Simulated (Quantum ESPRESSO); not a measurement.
## Collinear magnetic orders of GdMg3 with Quantum ESPRESSO

Aim: find out which collinear order of GdMg3 costs least.

Main program and level: Quantum ESPRESSO 7.5; PBE with U = 3.6 eV on Gd f (atomic projectors); plane waves with SSSP 1.3 efficiency PBE potentials, no spin-orbit coupling.

### Step 1. Set-up

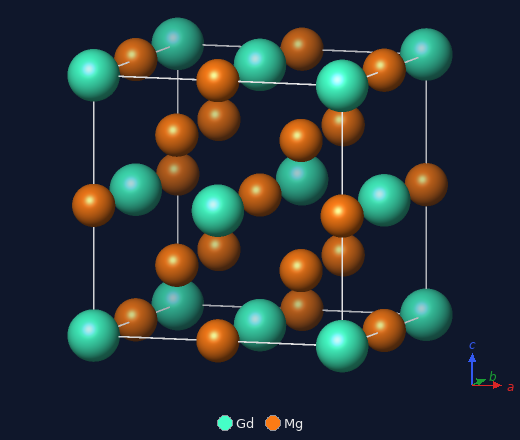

The cell as given, slightly off an axis (gadolinium teal, magnesium orange). This picture shows the conventional cell, with its axes. Some periodic images of atoms are drawn too.

The cell comes from the Crystallography Open Database.

### Step 2. Run 1 (ferro +)

The signs are those of the starting moments on the seeded atoms, the atoms that are given a moment.

File pw.in:

```
&CONTROL
  calculation = 'scf'
  prefix = 'pwscf'
  outdir = './tmp'
  pseudo_dir = './pseudo'
  disk_io = 'nowf'
/
&SYSTEM
  ibrav = 0
  nat = 4
  ntyp = 2
  ecutwfc = 50
  ecutrho = 400
  nbnd = 23
  occupations = 'smearing'
  smearing = 'fd'
  degauss = 0.00999582
  nspin = 2
  starting_magnetization(1) = 0.3889
  starting_magnetization(2) = 0
/
&ELECTRONS
  conv_thr = 8d-09
  electron_maxstep = 150
  mixing_beta = 0.3
/
ATOMIC_SPECIES
Gd    157.2500 Gd.paw.z_18.atompaw.wentzcovitch.v1.2.upf
Mg     24.3050 Mg.pbe-n-kjpaw_psl.0.3.0.UPF
CELL_PARAMETERS bohr
   0.0000000000    6.9069489855    6.9069489855
   6.9069489855    0.0000000000    6.9069489855
   6.9069489855    6.9069489855    0.0000000000
ATOMIC_POSITIONS crystal
Gd      0.0000000000    0.0000000000    0.0000000000
Mg      0.5000000000    0.5000000000    0.5000000000
Mg      0.2500000000    0.2500000000    0.2500000000
Mg      0.7500000000    0.7500000000    0.7500000000
K_POINTS automatic
6 6 6 0 0 0
HUBBARD {atomic}
U Gd-4f 3.6000
```

Launch:

```bash
$ OMP_NUM_THREADS=1 mpirun -n 4 pw.x -nk 4 -in pw.in > pw.out
```

The runs that follow: run 2 (antiferro q=(0,0,1/2) +−); run 3, typed as antiferro q=(0,1/2,1/2) +−; run 4 (no spin polarisation); energies of the orders; the lowest state again, with its states saved; löwdin moments; occupations of the corrected shells in the lowest state.

Q: Predict the largest site moment.

Under a U the spinless run pays the Hubbard penalty of a partly filled shell, so its energy overstates what forming the moments gains. The largest moment reads 7.28 μB in the sphere and 7.52 μB by Löwdin projection; a site moment hangs on how space is shared out. Only these 4 starts were compared; other wavevectors, canted and longer-period orders were not.

- lowest state found: antiferromagnetic (from antiferro q=(0,0,1/2) +-)
- largest site moment: 7.28 μB
- next state with moments: antiferromagnetic, 4.27 meV a seeded atom higher
- state without moments (under the same U): 12934 meV a seeded atom higher

The 4f shell is half filled, so the spin-only picture is fair. Energies are free energies at an electronic temperature of 1580 K, which lowers moments and differences where the moments are itinerant. In another run degenerate orbitals of a corrected shell are partly filled, so under the U its energy may be too high.

Wall times in the study that this comes from, which may hold more runs than are used here (GdMg3, cutoff 680.3 eV), all on 4 MPI ranks of Intel Xeon 6975P-C (Granite Rapids), shared host:

| program | run | level | atoms | k-mesh | runs | wall time |
| --- | --- | --- | --- | --- | --- | --- |
| Quantum ESPRESSO's pw.x | SCF | PBE+U, spin-polarised | 4 | 6×6×6 | 1 | 88 s |
| Quantum ESPRESSO's pw.x | SCF | PBE+U, spin-polarised | 8 | 6×6×3 | 2 | 5.3 to 6.4 min each |
| Quantum ESPRESSO's pw.x | SCF | PBE+U, spin-polarised | 8 | 6×3×6 | 1 | 7.4 min |
| Quantum ESPRESSO's pw.x | SCF | PBE+U | 4 | 6×6×6 | 1 | 2 min |
| Quantum ESPRESSO's projwfc.x | projections | PBE+U, spin-polarised | 8 | 6×6×3 | 1 | 7.2 s |

Each time is that of one step. Some steps read the files of earlier runs, which need not all be listed here.

[Logs and program files are shortened in this print: banners, set-up blocks, solver, clock and traceback lines can be left out without a mark of their own.]

[Logs are printed without paths, hosts, clocks, repeated set-up lines and the standing remarks that a program may print on its own settings, such as how far it seeks lower states.]

[Hosts, paths, dates, database ids (printed as entryN), source tags and the programs' standing remarks are cut or masked in the printed files.]

[Where a cell is said to come from a database of computed structures, the database is the Materials Project.]
